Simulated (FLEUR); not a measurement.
## MnS (Browneite): which magnetic order is lowest

Wanted: the moments of MnS (Browneite) and the energy of each order that was tried.

Method: PBE with U = 3.3 eV, J = 0.9 eV on Mn d; all-electron FLAPW, Dirac cores, scalar-relativistic bands, in FLEUR MaX-R8.1.

**1. The starting structure**

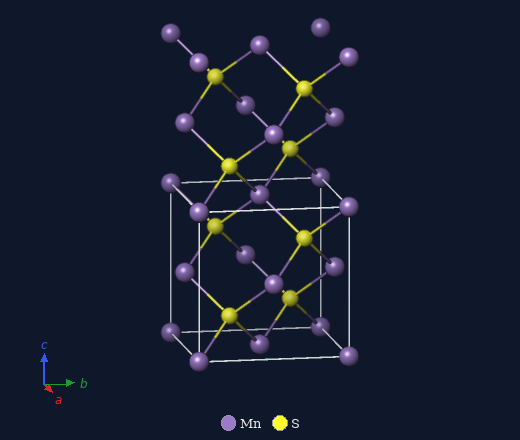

The starting structure, seen slightly off an axis (manganese light purple, sulfur yellow). 1×1×2 cells are drawn. This picture shows the conventional cell, with its axes. Bonds to atoms that aren't drawn are left out. Some periodic images of atoms are drawn too.

Coordinates:

```cif
data_structure
_symmetry_space_group_name_H-M 'P 1'
_symmetry_Int_Tables_number 1
_cell_length_a 3.9598
_cell_length_b 3.9598
_cell_length_c 3.9598
_cell_angle_alpha 60.000
_cell_angle_beta 60.000
_cell_angle_gamma 60.000
_cell_volume 43.90
loop_
_atom_site_label
_atom_site_type_symbol
_atom_site_fract_x
_atom_site_fract_y
_atom_site_fract_z
_atom_site_occupancy
Mn1 Mn 0.00000 0.00000 0.00000 1
S2 S 0.25000 0.25000 0.25000 1
```

**2. Start 1: ferro +**

The parallel start comes first: it shows whether parallel moments hold. A Hubbard U acts on the open shell, since semilocal functionals spread its electrons too much.

inpgen writes inp.xml from crystal.txt; cutoffs, mixing, functional, smearing and local orbitals are then set in the file. The k list default-1 (kpts.xml, not shown) is a Γ-centred 6×6×6 mesh; where the ranks do not divide the number of points, some are split in two of half the weight.

inp.xml

```
<?xml version="1.0" encoding="UTF-8" standalone="no"?>
<fleurInput fleurInputVersion="0.39">
   <comment>
      MnS
   </comment>
   <calculationSetup>
      <cutoffs Kmax="4.26" Gmax="12.8" GmaxXC="12.8" numbands="0"/>
      <scfLoop itmax="130" minDistance="0.0001" maxIterBroyd="15" imix="Anderson" alpha="0.05" precondParam="0.0" spinf="2.0" sdNocoIR="T"/>
      <coreElectrons ctail="T" frcor="F" kcrel="0" coretail_lmax="0"/>
      <xcFunctional name="pbe" relativisticCorrections="F"/>
      <magnetism jspins="2"/>
      <soc l_soc="F" theta="0.0" phi="0.0" spav="F"/>
      <expertModes spex="0" secvar="F"/>
      <geometryOptimization l_f="F" forcealpha="1.0" forcemix="BFGS" epsdisp="0.00001" epsforce="0.00001"/>
      <ldaU l_linMix="F" mixParam="0.05" spinf="1.0"/>
   </calculationSetup>
   <cell>
      <bzIntegration valenceElectrons="21.0" mode="hist" fermiSmearingEnergy="0.00183747">
         <kPointListSelection listName="default-1"/>
         <xi:include xmlns:xi="http://www.w3.org/2001/XInclude" href="kpts.xml"> </xi:include>
      </bzIntegration>
      <xi:include xmlns:xi="http://www.w3.org/2001/XInclude" href="sym.xml"> </xi:include>
      <bulkLattice scale="1.0">
         <bravaisMatrix>
            <row-1>    0.0000000000000000     5.2912331488799991     5.2912331488799991</row-1>
            <row-2>    5.2912331488799991     0.0000000000000000     5.2912331488799991</row-2>
            <row-3>    5.2912331488799991     5.2912331488799991     0.0000000000000000</row-3>
         </bravaisMatrix>
      </bulkLattice>
   </cell>
   <atomSpecies>
      <species name="Manganese 4.500" element="Mn" atomicNumber="25">
         <mtSphere radius="2.7" gridPoints="893" logIncrement="0.014"/>
         <atomicCutoffs lmax="10" lnonsphr="8"/>
         <electronConfig flipSpins="F">
            <coreConfig>(1s1/2) (2s1/2) (2p1/2) (2p3/2)</coreConfig>
            <valenceConfig>(3s1/2) (3p1/2) (3p3/2) (4s1/2) (3d3/2) (3d5/2)</valenceConfig>
            <stateOccupation state="(3d3/2)" spinUp="1.75" spinDown="0.25"/>
            <stateOccupation state="(3d5/2)" spinUp="3.0" spinDown="0.0"/>
         </electronConfig>
         <energyParameters s="4" p="4" d="3" f="4"/>
         <ldaU l="2" U="3.3" J="0.9" l_amf="F"/>
         <lo type="SCLO" l="0" n="3" eDeriv="0"/>
         <lo type="SCLO" l="1" n="3" eDeriv="0"/>
      </species>
      <species name="Sulfur (S)" element="S" atomicNumber="16">
         <mtSphere radius="1.76" gridPoints="583" logIncrement="0.02"/>
         <atomicCutoffs lmax="6" lnonsphr="4"/>
         <electronConfig flipSpins="F">
            <coreConfig>(1s1/2) (2s1/2) (2p1/2) (2p3/2)</coreConfig>
            <valenceConfig>(3s1/2) (3p1/2) (3p3/2)</valenceConfig>
            <stateOccupation state="(3p1/2)" spinUp="0.666667" spinDown="0.666667"/>
            <stateOccupation state="(3p3/2)" spinUp="1.333333" spinDown="1.333333"/>
         </electronConfig>
         <energyParameters s="3" p="3" d="3" f="4"/>
      </species>
   </atomSpecies>
   <atomGroups>
      <atomGroup species="Manganese 4.500">
         <relPos label="                   1">.0000000000 .0000000000 .0000000000</relPos>
         <force calculate="T" relaxXYZ="TTT"/>
      </atomGroup>
      <atomGroup species="Sulfur (S)">
         <relPos label="                   2">1.000/4.000 1.000/4.000 1.000/4.000</relPos>
         <force calculate="T" relaxXYZ="TTT"/>
      </atomGroup>
   </atomGroups>
   <output dos="F" band="F" slice="F">
      <bandDOS minEnergy="-.5*Htr" maxEnergy="0.5*Htr" sigma="0.015" storeEVData="T"/>
      <plotting iplot="0" polar="F">
         <plot TwoD="T" vec1="  1.0  0.0  0.0" vec2="  0.0  1.0  0.0" vec3="  0.0  0.0  1.0" zero="  0.0  0.0  0.0" file="plot"/>
      </plotting>
      <moessbauerParams electricFieldGradient="F" isomerShift="F" coreHyperfine="F" valenceHyperfine="F"/>
   </output>
</fleurInput>
```

crystal.txt

```
MnS
&input film=F cartesian=F /
0.00000000000  2.80000000000  2.80000000000
2.80000000000  0.00000000000  2.80000000000
2.80000000000  2.80000000000  0.00000000000
1.8897261246
1.0 1.0 1.0

2
25 0.00000000000  0.00000000000  0.00000000000 : 4.500
16 0.25000000000  0.25000000000  0.25000000000

&kpt div1=6 div2=6 div3=6 gamma=T /
```

On the command line:

```bash
$ OMP_NUM_THREADS=1 inpgen -f crystal.txt > inpgen.log  # inp.xml is then edited as shown
$ OMP_NUM_THREADS=1 mpirun -n 2 fleur_MPI > fleur.log
```

Log:

```text
Welcome to FLEUR        (www.flapw.de)
      MaX-Release 8.1          (www.max-centre.eu)

 ========== k-point set info ==========
 Selected k-point list: default-1
 k-point list type: mesh
 6 x 6 x 6
 Number of k points: 16

 ------------Calculation Setup---------------------------
 Number of MPI-tasks      :            2
 Number of PE/node        :            2
 Number of OMP-threads    :            1
 k-points in parallel     :            2
 pe's per k-point         :            1
 No of k-point loops      :            8
 Eigenvalue solver        :       lapack
 Number of basis functions:          409
 Approximate size of matrices (H+S) per k-point:         0.005 GB
 --------------------------------------------------------
 no density matrix found ... skipping LDA+U
 Reset of history
 Iteration:     1   Distance:       9.16022693 me/bohr^3
 Iteration:     2   Distance:       8.63928229 me/bohr^3
 Iteration:     3   Distance:       7.95852847 me/bohr^3
 Iteration:     4   Distance:       4.16614452 me/bohr^3
 Iteration:     5   Distance:       2.64532759 me/bohr^3
 Iteration:     6   Distance:       1.79633086 me/bohr^3
 Iteration:     7   Distance:       0.35676353 me/bohr^3
 Iteration:     8   Distance:       0.32808213 me/bohr^3
 Iteration:     9   Distance:       0.05419852 me/bohr^3
 Iteration:    10   Distance:       0.04592430 me/bohr^3
 Iteration:    11   Distance:       0.01196307 me/bohr^3
 Iteration:    12   Distance:       0.00788270 me/bohr^3
 Iteration:    13   Distance:       0.00148833 me/bohr^3
 Iteration:    14   Distance:       0.00134385 me/bohr^3
 Iteration:    15   Distance:       0.00025787 me/bohr^3
 Iteration:    16   Distance:       0.00012150 me/bohr^3
 Iteration:    17   Distance:       0.00010703 me/bohr^3
 Iteration:    18   Distance:       0.00004094 me/bohr^3

 ********************************************************************
 Run finished successfully
 Stop message:
   all done
 ********************************************************************

--- out.xml (last complete iteration) ---
<iteration numberForCurrentRun="   18" overallNumber="   18">
         [... left out ...]
         <bandgap value="0.6931676413" units="eV"/>
         <sumValenceSingleParticleEnergies value="-15.1114089326" units="Htr"/>
         <FermiEnergy value="0.1961309240" units="Htr"/>
         <valenceDensity>
            <mtCharges spin="1">
               <mtCharge atomType="1" total="9.4600113" s="1.2583051" p="3.3105482" d="4.8465563" f="0.0316396"/>
               <mtCharge atomType="2" total="1.5787102" s="0.5543160" p="1.0073920" d="0.0156433" f="0.0011405"/>
            </mtCharges>
            <mtCharges spin="2">
               <mtCharge atomType="1" total="4.7879783" s="1.1887372" p="3.2132335" d="0.3428279" f="0.0302473"/>
               <mtCharge atomType="2" total="1.5170777" s="0.5468795" p="0.9677444" d="0.0023114" f="0.0000918"/>
            </mtCharges>
            <spinDependentCharge spin="1" total="12.9999865" interstitial="1.9612650" mtSpheres="11.0387215"/>
            <spinDependentCharge spin="2" total="8.0000135" interstitial="1.6949575" mtSpheres="6.3050560"/>
            <totalCharge value="21.0000000000"/>
         </valenceDensity>
         [... left out ...]
         <allElectronCharges>
            <spinDependentCharge spin="1" total="22.9999864" interstitial="1.9618908" mtSpheres="21.0380957"/>
            <spinDependentCharge spin="2" total="18.0000135" interstitial="1.6955818" mtSpheres="16.3044318"/>
            <totalCharge value="40.9999999932"/>
         </allElectronCharges>
         <magneticMomentsInMTSpheres units="muBohr">
            <globalMagMoment atomType="1" vec="0.00000   0.00000   4.67203"/>
            <localMagMoment atomType="1" vec="0.00000   0.00000   4.67203"/>
            <globalMagMoment atomType="2" vec="0.00000   0.00000   0.06163"/>
            <localMagMoment atomType="2" vec="0.00000   0.00000   0.06163"/>
         </magneticMomentsInMTSpheres>
         <moessbauerParams unitsHFF="kG" unitsIS="e/bohr^3" unitsEFG="Htr/bohr^2">
         </moessbauerParams>
         <totalEnergy value="    -1557.8663187725" units="Htr">
            <sumOfEigenvalues value="     -899.6318953303">
               <coreElectrons value="-884.5204863977"/>
               <valenceElectrons value="-15.1114089326"/>
            </sumOfEigenvalues>
            <densityCoulombPotentialIntegral value="-2372.6765384911"/>
            <densityEffectivePotentialIntegral value="-2473.8338695031"/>
            <chargeDenXCDenIntegral value="-78.0603216488"/>
            <FockExchangeEnergyValence value="0.0000000000"/>
            <FockExchangeEnergyCore value="0.0000000000"/>
            <atomTypeDependentContributions atomType="1">
               <electronNucleiInteractionDifferentMTs value="1382.8748670197"/>
               <MadelungTerm value="-5.8382840068"/>
            </atomTypeDependentContributions>
            <atomTypeDependentContributions atomType="2">
               <electronNucleiInteractionDifferentMTs value="466.6881038497"/>
               <MadelungTerm value="-12.4769823302"/>
            </atomTypeDependentContributions>
            <dftUCorrection value="-0.2085351556"/>
            <tkbTimesEntropy value="0.0000003949"/>
            <freeEnergy value="-1557.8663191674"/>
            <extrapolationTo0K value="-1557.8663189700"/>
         </totalEnergy>
         <ldaUDensityMatrix>
            <densityMatrixFor spin="1" atomType="1" uIndex="1" l="2" U="3.30000000" J="0.90000000">
               (+0.96799,+0.00000) (+0.00000,+0.00000) (+0.00000,+0.00000) (+0.00000,+0.00000) (-0.00662,+0.00000)
               (+0.00000,+0.00000) (+0.97461,+0.00000) (+0.00000,+0.00000) (+0.00000,+0.00000) (+0.00000,+0.00000)
               (+0.00000,+0.00000) (+0.00000,+0.00000) (+0.96137,+0.00000) (+0.00000,+0.00000) (+0.00000,+0.00000)
               (+0.00000,+0.00000) (+0.00000,+0.00000) (+0.00000,+0.00000) (+0.97461,+0.00000) (+0.00000,+0.00000)
               (-0.00662,+0.00000) (+0.00000,+0.00000) (+0.00000,+0.00000) (+0.00000,+0.00000) (+0.96799,+0.00000)
            </densityMatrixFor>
            <densityMatrixFor spin="2" atomType="1" uIndex="1" l="2" U="3.30000000" J="0.90000000">
               (+0.06152,+0.00000) (+0.00000,+0.00000) (+0.00000,+0.00000) (+0.00000,+0.00000) (-0.03525,+0.00000)
               (+0.00000,+0.00000) (+0.09676,+0.00000) (+0.00000,+0.00000) (+0.00000,+0.00000) (+0.00000,+0.00000)
               (+0.00000,+0.00000) (+0.00000,+0.00000) (+0.02627,+0.00000) (+0.00000,+0.00000) (+0.00000,+0.00000)
               (+0.00000,+0.00000) (+0.00000,+0.00000) (+0.00000,+0.00000) (+0.09676,+0.00000) (+0.00000,+0.00000)
               (-0.03525,+0.00000) (+0.00000,+0.00000) (+0.00000,+0.00000) (+0.00000,+0.00000) (+0.06152,+0.00000)
            </densityMatrixFor>
         </ldaUDensityMatrix>
         <ldaUDensityMatrixConvergence>
            <distance spin="1" distance="0.000000"/>
            <distance spin="2" distance="0.000000"/>
         </ldaUDensityMatrixConvergence>
         <densityConvergence units="me/bohr^3">
            <chargeDensity spin="1" distance="0.0000300915"/>
            <chargeDensity spin="2" distance="0.0000274942"/>
            <overallChargeDensity distance="0.0000405791"/>
            <spinDensity distance="0.0000409413"/>
         </densityConvergence>
      </iteration>
```

Elapsed: 38 s, on 2 MPI ranks of Arm Neoverse V1, shared host; peak memory 0.13 GiB; 75 s of CPU time.

Spin moment in the muffin-tin sphere by atom:

| atom | spin moment in the muffin-tin sphere (μB) |
| --- | --- |
| Mn1 | 4.67 |
| S2 | 0.06 |

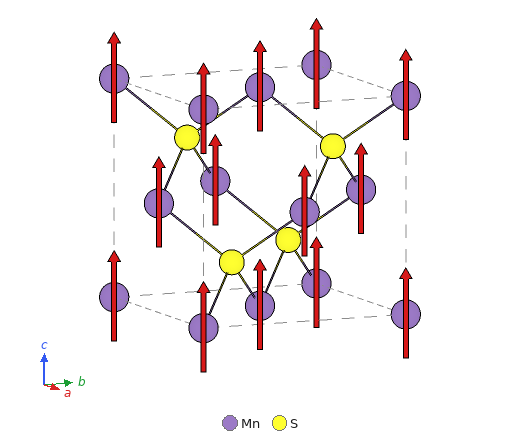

Spin moment in the muffin-tin sphere as arrows, the longest 4.67 μB. Up and down stand for the sign. Arrows give size and sign along the axis of quantisation, drawn up and down the page. Bonds to atoms that aren't drawn are left out. Some periodic images of atoms are drawn too.

This step gave:

- free energy: -42391.7021 eV
- program's band gap on this mesh (in a metal only a level spacing): 0.6932 eV
- magnetization: 5 μB
- final state: ferromagnetic

After 18 cycles the largest moment stands at 4.67 μB.

(Continued in part 2 of 3.)

[Logs and program files are shortened in this print: banners, set-up blocks, solver, clock and traceback lines can be left out without a mark of their own.]

[Logs are printed without paths, hosts, clocks, repeated set-up lines and the standing remarks that a program may print on its own settings, such as how far it seeks lower states.]

[Hosts, paths, dates, database ids (printed as entryN), source tags and the programs' standing remarks are cut or masked in the printed files.]

[Where a cell is said to come from a database of computed structures, the database is the Materials Project.]
